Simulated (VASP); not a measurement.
# InSe: what each functional gives, and what it costs, part 6 of 6

Aim: the band gap of InSe at many levels of theory on one cell, with the cost of each. LASPH is on for some levels and off for others; the table marks which. The start is a cell from a database of measured crystal structures.

VASP 6.6.1, plane waves and PAW; the level of theory is named at each step.

So far. Step 6 (Bands with TPSS, k 4×4×4): The gap is 0.57 eV, direct at Z. Against LDA that is +0.35 eV; this run took 3.6 times the core time. Step 7 (Bands with BLYP, k 4×4×4): The gap is 0.38 eV, direct at Z. Against LDA that is +0.16 eV; this run took 1.3 times the core time.

The database entry behind the starting cell differs from later determinations by our own check (c about 1.5 % long), so it need not match the best structure at ambient conditions.

### 17. Bands with PBEsol + SOC

This step: PBEsol, spin-orbit coupling; plane waves and PAW (In_d, Se) (VASP 6.6.1).

Spin-orbit coupling needs spinors and the noncollinear program, where each band holds one electron.

INCAR reads:

```
SYSTEM = InSe
PREC = Accurate
ENCUT = 400
EDIFF = 1E-06
NELM = 100
ISMEAR = 0
SIGMA = 0.02
LREAL = .FALSE.
ALGO = Normal
GGA = PS
LNONCOLLINEAR = .TRUE.
MAGMOM = 0 0 0 0 0 0 0 0 0 0 0 0
NBANDS = 50
GGA_COMPAT = .FALSE.
LASPH = .TRUE.
LSORBIT = .TRUE.
LORBIT = 11
LWAVE = .FALSE.
LCHARG = .FALSE.
KPAR = 8
```

POSCAR reads:

```
InSe
1.0
    2.0000000000      1.1547005384      8.4400000000
   -2.0000000000      1.1547005384      8.4400000000
    0.0000000000     -2.3094010768      8.4400000000
In Se
2 2
Direct
    0.0000000000      0.0000000000      0.0000000000
    0.1114000000      0.1114000000      0.1114000000
    0.6165000000      0.6165000000      0.6165000000
    0.8281000000      0.8281000000      0.8281000000
```

KPOINTS reads:

```
Automatic mesh
0
Gamma
5 5 5
0 0 0
```

KPOINTS_OPT reads:

```
Line mode
16
Line-mode
Reciprocal
  0.00000000   0.00000000   0.00000000 GAMMA
  0.50000000   0.00000000   0.00000000 L

  0.50000000   0.00000000   0.00000000 L
  0.50000000   0.17914517  -0.17914517 B1

  0.82085483   0.50000000   0.17914517 B
  0.50000000   0.50000000   0.50000000 Z

  0.50000000   0.50000000   0.50000000 Z
  0.00000000   0.00000000   0.00000000 GAMMA

  0.00000000   0.00000000   0.00000000 GAMMA
  0.33957259   0.00000000  -0.33957259 X

  0.66042741   0.33957259   0.00000000 Q
  0.50000000   0.50000000   0.00000000 F

  0.50000000   0.50000000   0.00000000 F
  0.66042741   0.66042741   0.17914517 P1

  0.66042741   0.66042741   0.17914517 P1
  0.50000000   0.50000000   0.50000000 Z

  0.50000000   0.00000000   0.00000000 L
  0.82085483   0.33957259   0.33957259 P
```

Potentials, in the order of the species: In_d and Se (PBE family, release 64).

On the command line:

```console
> mpirun -np 8 vasp_ncl
```

Output:

```text
[... set-up lines as in an earlier step ...]
 entering main loop
       N       E                     dE             d eps       ncg     rms          rms(c)
DAV:   1     0.354742887639E+03    0.35474E+03   -0.14401E+04  3500   0.140E+03
DAV:   2     0.370477540517E+02   -0.31770E+03   -0.30614E+03  3540   0.393E+02
DAV:   3    -0.126516099030E+02   -0.49699E+02   -0.47883E+02  4168   0.175E+02
DAV:   4    -0.160028153755E+02   -0.33512E+01   -0.33189E+01  4286   0.450E+01
[...]
DAV:  12    -0.156833903164E+02   -0.22810E-04   -0.44169E-05  4896   0.459E-02    0.295E-02
DAV:  13    -0.156833952667E+02   -0.49504E-05   -0.80578E-06  3860   0.214E-02    0.129E-02
DAV:  14    -0.156833957951E+02   -0.52843E-06   -0.28873E-06  3560   0.101E-02
   1 F= -.15683396E+02 E0= -.15683396E+02  d E =-.342530E-22  mag=     0.0000    -0.0000    -0.0000
 Start KPOINTS_OPT (optional k-point list driver)
k-point batch [1-35\144]
       N       E                     dE             ncg
DAV:   1     0.459425626086E+04   -0.22493E+05     3500
DAV:   2    -0.638382320257E+04   -0.10978E+05     3556
DAV:   3    -0.810105567572E+04   -0.17172E+04     4090
DAV:   4    -0.821261308766E+04   -0.11156E+03     4224
[...]
DAV:   8    -0.821778790201E+04   -0.13235E-03     5406
DAV:   9    -0.821778790652E+04   -0.45091E-05     3296
DAV:  10    -0.821778790703E+04   -0.50798E-06     2654
[...]
k-point batch [141-144\144]
       N       E                     dE             ncg
DAV:   1     0.236690078531E+05   -0.34864E+04      400
DAV:   2     0.224321690191E+05   -0.12368E+04      408
DAV:   3     0.222472526679E+05   -0.18492E+03      464
DAV:   4     0.222350047264E+05   -0.12248E+02      454
DAV:   5     0.222344183607E+05   -0.58637E+00      592
DAV:   6     0.222344062801E+05   -0.12081E-01      600
DAV:   7     0.222344057574E+05   -0.52266E-03      616
DAV:   8     0.222344057461E+05   -0.11337E-04      600
DAV:   9     0.222344057456E+05   -0.50972E-06      368
```

Elapsed: 15 min, on 8 MPI ranks of Intel Xeon 6975P-C (Granite Rapids), shared host; peak memory 11 GiB.

OUTCAR, selected parts (step 17):

```text
  Total        0.4977272      0.4977272     -0.3807312      0.0000000      0.0000000      0.0000000
  in kB        6.8188142      6.8188142     -5.2159804      0.0000000      0.0000000      0.0000000
  external PRESSURE =       2.8072160 kB  Pullay stress =       0.0000000 kB

 POSITION                                       TOTAL-FORCE (eV/Angst)
 -----------------------------------------------------------------------------------
      0.00000      0.00000      0.00000         0.000000      0.000000      0.294731
      0.00000      0.00000      2.82065         0.000000     -0.000000     -0.313569
      0.00000      0.00000     15.60978         0.000000     -0.000000     -0.085657
      0.00000      0.00000     20.96749         0.000000     -0.000000      0.104495
 -----------------------------------------------------------------------------------
    total drift:                                0.000000     -0.000000     -0.000517

  FREE ENERGIE OF THE ION-ELECTRON SYSTEM (eV)
  ---------------------------------------------------
  free  energy   TOTEN  =       -15.6833957951 eV

  energy  without entropy=      -15.6833957951  energy(sigma->0) =      -15.68339580

 magnetization (x)
# of ion       s       p       d       tot
------------------------------------------
    1        0.000   0.000   0.000   0.000
    2        0.000   0.000   0.000   0.000
    3        0.000   0.000   0.000   0.000
    4        0.000   0.000   0.000   0.000
--------------------------------------------------
tot          0.000   0.000   0.000   0.000

 magnetization (y)
# of ion       s       p       d       tot
------------------------------------------
    1        0.000  -0.000  -0.000  -0.000
    2        0.000   0.000   0.000   0.000
    3        0.000   0.000   0.000   0.000
    4        0.000   0.000   0.000   0.000
--------------------------------------------------
tot          0.000  -0.000  -0.000  -0.000

 magnetization (z)
# of ion       s       p       d       tot
------------------------------------------
    1        0.000   0.000   0.000   0.000
    2        0.000   0.000   0.000   0.000
    3        0.000   0.000   0.000   0.000
    4        0.000   0.000   0.000   0.000
--------------------------------------------------
tot          0.000   0.000   0.000   0.000

[... 1 part as in an earlier step ...]

[... 2 further parts left out ...]
[key lines of the parts left out:]
E-fermi :   3.8328
```

LASPH is switched on together with spin-orbit coupling, so the change from the scalar run holds both.

The electronic bands at the labelled points (eV, zero at the valence-band top; v1 is the highest filled band, c1 the lowest empty one):

| point | v4 | v3 | v2 | v1 | c1 | c2 | c3 | c4 |
| --- | --- | --- | --- | --- | --- | --- | --- | --- |
| Γ | -1.20 | -1.20 | -1.10 | -1.10 | 1.59 | 1.59 | 1.95 | 1.95 |
| L | -2.25 | -2.25 | -1.70 | -1.70 | 1.10 | 1.10 | 1.87 | 1.87 |
| B1 | -2.31 | -2.27 | -1.83 | -1.75 | 1.62 | 1.65 | 2.31 | 2.42 |
| jump to B | -2.31 | -2.27 | -1.83 | -1.75 | 1.62 | 1.65 | 2.31 | 2.42 |
| Z | -1.03 | -1.03 | 0.00 | 0.00 | 0.30 | 0.30 | 2.01 | 2.01 |
| Γ | -1.20 | -1.20 | -1.10 | -1.10 | 1.59 | 1.59 | 1.95 | 1.95 |
| X | -2.29 | -2.24 | -1.80 | -1.73 | 1.68 | 1.70 | 2.22 | 2.32 |
| jump to Q | -2.29 | -2.24 | -1.80 | -1.73 | 1.68 | 1.70 | 2.22 | 2.32 |
| F | -2.11 | -2.11 | -1.53 | -1.53 | 1.08 | 1.08 | 1.88 | 1.88 |
| P1 | -2.16 | -2.14 | -1.66 | -1.66 | 1.29 | 1.31 | 1.70 | 1.72 |
| Z | -1.03 | -1.03 | 0.00 | 0.00 | 0.30 | 0.30 | 2.01 | 2.01 |
| jump to L | -2.25 | -2.25 | -1.70 | -1.70 | 1.10 | 1.10 | 1.87 | 1.87 |
| P | -2.16 | -2.14 | -1.66 | -1.66 | 1.29 | 1.31 | 1.70 | 1.72 |

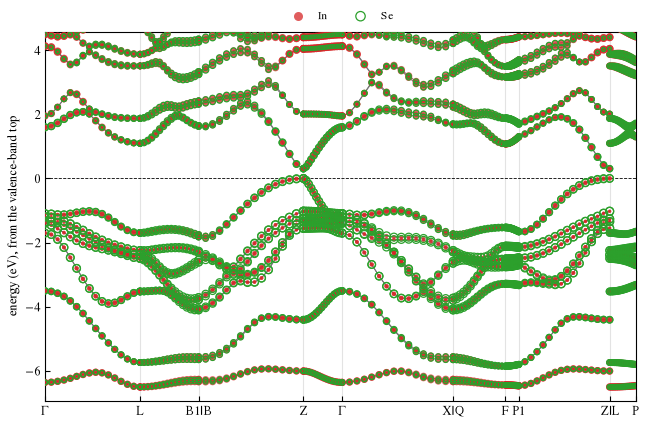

Electronic bands along the path; dots are coloured as in the legend, and their area grows with the weight.

The gap is 0.30 eV, direct at Z. Against PBEsol that is -0.02 eV, on another mesh; this run took 6.8 times the core time.

### 18. Starting orbitals for the hybrid with PBEsol + SOC

Again a semilocal start for the hybrid that follows.

INCAR: that of step 17 with these lines changed.

```diff
@@ -3,3 +3,3 @@
 ENCUT = 400
-EDIFF = 1E-06
+EDIFF = 1E-05
 NELM = 100
@@ -17,3 +17,3 @@
 LORBIT = 11
-LWAVE = .FALSE.
+LWAVE = .TRUE.
 LCHARG = .FALSE.
```

POSCAR is that of step 17.

KPOINTS reads:

```
Automatic mesh
0
Gamma
4 4 4
0 0 0
```

On the command line:

```console
> mpirun -np 8 vasp_ncl
```

Output:

```text
[... set-up lines as in an earlier step ...]
 entering main loop
       N       E                     dE             d eps       ncg     rms          rms(c)
DAV:   1     0.352817277066E+03    0.35282E+03   -0.14389E+04  2000   0.141E+03
DAV:   2     0.363462060593E+02   -0.31647E+03   -0.30510E+03  2016   0.391E+02
DAV:   3    -0.126537802195E+02   -0.49000E+02   -0.47452E+02  2400   0.174E+02
DAV:   4    -0.159491461201E+02   -0.32954E+01   -0.32593E+01  2408   0.448E+01
[...]
DAV:  11    -0.156227662103E+02   -0.42439E-04   -0.25426E-04  2864   0.197E-01    0.516E-02
DAV:  12    -0.156227915792E+02   -0.25369E-04   -0.45220E-05  2488   0.472E-02    0.285E-02
DAV:  13    -0.156227971917E+02   -0.56124E-05   -0.85338E-06  1736   0.214E-02
   1 F= -.15622797E+02 E0= -.15622797E+02  d E =-.195600E-27  mag=    -0.0000    -0.0000     0.0000
 writing wavefunctions
```

Elapsed: 2.6 min, on 8 MPI ranks; peak memory 10 GiB; 21 min of CPU time.

Parts of OUTCAR (step 18):

```text
  Total        0.6858429      0.6858429     -0.4060818     -0.0000000     -0.0000000      0.0000000
  in kB        9.3959819      9.3959819     -5.5632815     -0.0000000     -0.0000000      0.0000000
  external PRESSURE =       4.4095608 kB  Pullay stress =       0.0000000 kB

 POSITION                                       TOTAL-FORCE (eV/Angst)
 -----------------------------------------------------------------------------------
      0.00000      0.00000      0.00000         0.000000      0.000000      0.294822
      0.00000      0.00000      2.82065         0.000000      0.000000     -0.311529
      0.00000      0.00000     15.60978         0.000000     -0.000000     -0.095898
      0.00000      0.00000     20.96749         0.000000      0.000000      0.112605
 -----------------------------------------------------------------------------------
    total drift:                                0.000000     -0.000000     -0.000365

  FREE ENERGIE OF THE ION-ELECTRON SYSTEM (eV)
  ---------------------------------------------------
  free  energy   TOTEN  =       -15.6227971917 eV

  energy  without entropy=      -15.6227971917  energy(sigma->0) =      -15.62279719

 magnetization (x)
# of ion       s       p       d       tot
------------------------------------------
    1       -0.000   0.000  -0.000  -0.000
    2        0.000   0.000   0.000   0.000
    3       -0.000   0.000   0.000  -0.000
    4        0.000   0.000   0.000   0.000
--------------------------------------------------
tot         -0.000   0.000   0.000  -0.000

 magnetization (y)
# of ion       s       p       d       tot
------------------------------------------
    1        0.000   0.000   0.000   0.000
    2        0.000   0.000   0.000   0.000
    3        0.000   0.000   0.000   0.000
    4        0.000   0.000   0.000   0.000
--------------------------------------------------
tot          0.000   0.000   0.000   0.000

[... 2 parts as in an earlier step ...]

[... 2 further parts left out ...]
[key lines of the parts left out:]
E-fermi :   4.1675
```

On-site spin-orbit energy by atom:

| atom | on-site spin-orbit energy (eV) |
| --- | --- |
| In1 | -0.0710 |
| In2 | -0.0710 |
| Se3 | -0.0414 |
| Se4 | -0.0413 |

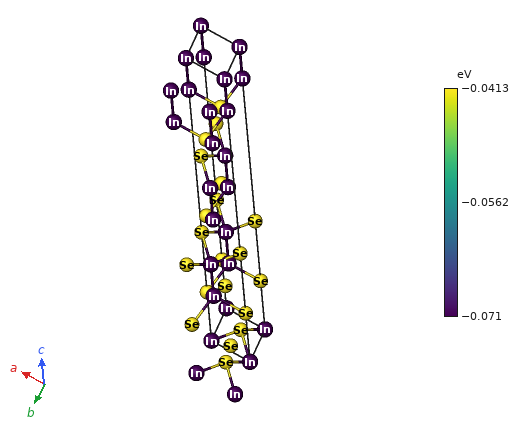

Atoms coloured by on-site spin-orbit energy. Bonds to atoms that aren't drawn are left out. 1×2×1 conventional cells are drawn. Some periodic images of atoms are drawn too.

### 19. Bands with HSE06 + SOC

This step: HSE06, spin-orbit coupling; plane waves and PAW (In_d, Se) (VASP 6.6.1).

INCAR reads:

```
SYSTEM = InSe
PREC = Accurate
ENCUT = 400
EDIFF = 1E-06
NELM = 100
ISMEAR = 0
SIGMA = 0.02
LREAL = .FALSE.
ALGO = Normal
LHFCALC = .TRUE.
AEXX = 0.25
GGA = PE
HFSCREEN = 0.2
LASPH = .TRUE.
LNONCOLLINEAR = .TRUE.
MAGMOM = 0 0 0 0 0 0 0 0 0 0 0 0
NBANDS = 50
GGA_COMPAT = .FALSE.
LSORBIT = .TRUE.
PRECFOCK = Fast
LORBIT = 11
LWAVE = .FALSE.
LCHARG = .FALSE.
KPAR = 8
```

POSCAR is that of step 18.

KPOINTS is that of step 18.

KPOINTS_OPT: that of step 17 with these lines changed.

```diff
@@ -1,3 +1,3 @@
 Line mode
-16
+6
 Line-mode
```

The run starts from files that an earlier step left in the folder.

On the command line:

```console
> mpirun -np 8 vasp_ncl
```

Output:

```text
[... set-up lines as in an earlier step ...]
 entering main loop
       N       E                     dE             d eps       ncg     rms          rms(c)
DAV:   1    -0.172685149857E+02   -0.17269E+02   -0.12678E+00  2710   0.150E+01    0.406E+00
DAV:   2    -0.172843784548E+02   -0.15863E-01   -0.18435E-01  2116   0.321E+00    0.432E+00
DAV:   3    -0.172796096499E+02    0.47688E-02   -0.22546E-02  2838   0.136E+00    0.405E+00
DAV:   4    -0.172793135485E+02    0.29610E-03   -0.40551E-03  2310   0.537E-01    0.255E+00
DAV:   5    -0.172792016078E+02    0.11194E-03   -0.45174E-04  2542   0.248E-01    0.154E+00
DAV:   6    -0.172791101082E+02    0.91500E-04   -0.11502E-04  2814   0.114E-01    0.946E-01
DAV:   7    -0.172790936482E+02    0.16460E-04   -0.58191E-05  2680   0.452E-02    0.581E-01
DAV:   8    -0.172790916490E+02    0.19992E-05   -0.69329E-06  2068   0.165E-02    0.356E-01
DAV:   9    -0.172790923120E+02   -0.66303E-06   -0.18395E-06  1842   0.107E-02
```

The job ended after 1.5 h (8 MPI ranks).

The run was cut off at its time limit.

More ranks or a longer limit would be the way on.

### 20. The ladder as a table

This step: ladder of functionals on one cell; plane waves and PAW (VASP 6.6.1).

This step runs nothing: it gathers the runs above.

A gap of 0 means none; cost is the wall time of each run, as given at its step, times its ranks, without the set-up around it; LASPH differs between rows, which moves results and costs too. Results by level, by row:

| level | gap (eV) | least direct gap (eV) | pressure (GPa) | cost (core minutes) | LASPH |
| --- | --- | --- | --- | --- | --- |
| LDA | 0.221 | 0.221 | -1.06 | 16.7 | off |
| PBEsol | 0.323 | 0.323 | 0.43 | 18 | off |
| r2SCAN | 0.855 | 0.855 | 1.29 | 56.1 | on |
| TB-mBJ | 1.369 | 1.369 | - | 42.4 | on |
| TPSS | 0.566 | 0.566 | 2.46 | 59.3 | on |
| BLYP | 0.384 | 0.384 | 6 | 21.9 | off |
| PBEsol + SOC | 0.304 | 0.304 | 0.28 | 122 | on |

### 21. What came out

| Quantity | Value |
| --- | --- |
| gap, LDA | 0.221 eV |
| gap, PBEsol | 0.323 eV |
| gap, r2SCAN | 0.855 eV |
| gap, TB-mBJ | 1.37 eV |
| gap, TPSS | 0.566 eV |
| gap, BLYP | 0.384 eV |
| gap, PBEsol + SOC | 0.304 eV |

In words: For InSe, without spin-orbit coupling, the functional decides between a gap of 0.221 eV (LDA) and 1.37 eV (TB-mBJ), while across these levels the cost spans a factor of 3.6. Spin-orbit coupling changes the PBEsol gap by -0.02 eV (the two runs use different meshes). Adding the spin-orbit shift of PBEsol (-0.02 eV) to levels run without it gives estimates of 1.35 eV for TB-mBJ; the shift need not carry over unchanged. All levels use one geometry, and one mesh but for spin-orbit runs, kept coarse to afford the hybrids, so no gap here is fully converged. Costs come from a shared host. Not obtained: HSE06, because the run crashed. Not obtained: B3LYP, because the run crashed. Not obtained: the dielectric constant with PBEsol, because the run hit its time limit. Not obtained: r2SCANh, because the run crashed. Not obtained: HSE06 + SOC, because the run hit its time limit. These are single-particle gaps of a static lattice, without excitons or temperature. LASPH is on for some levels and off for others, so differences between them are not the functional's alone. The spin-orbit shifts include the switch to LASPH.

[Lines on the potential files, build, host, timing and source positions are cut from VASP's logs without a mark.]

[Logs are printed without paths, hosts, clocks, repeated set-up lines and the standing remarks that a program may print on its own settings, such as how far it seeks lower states.]

[Hosts, paths, dates, database ids (printed as entryN), source tags and the programs' standing remarks are cut or masked in the printed files.]

[A measured line is paired with the nearest computed mode of its activity, which favours agreement.]

[In band tables of VASP the shares of atoms and orbitals are scaled to a sum of 1 inside the atoms' spheres.]
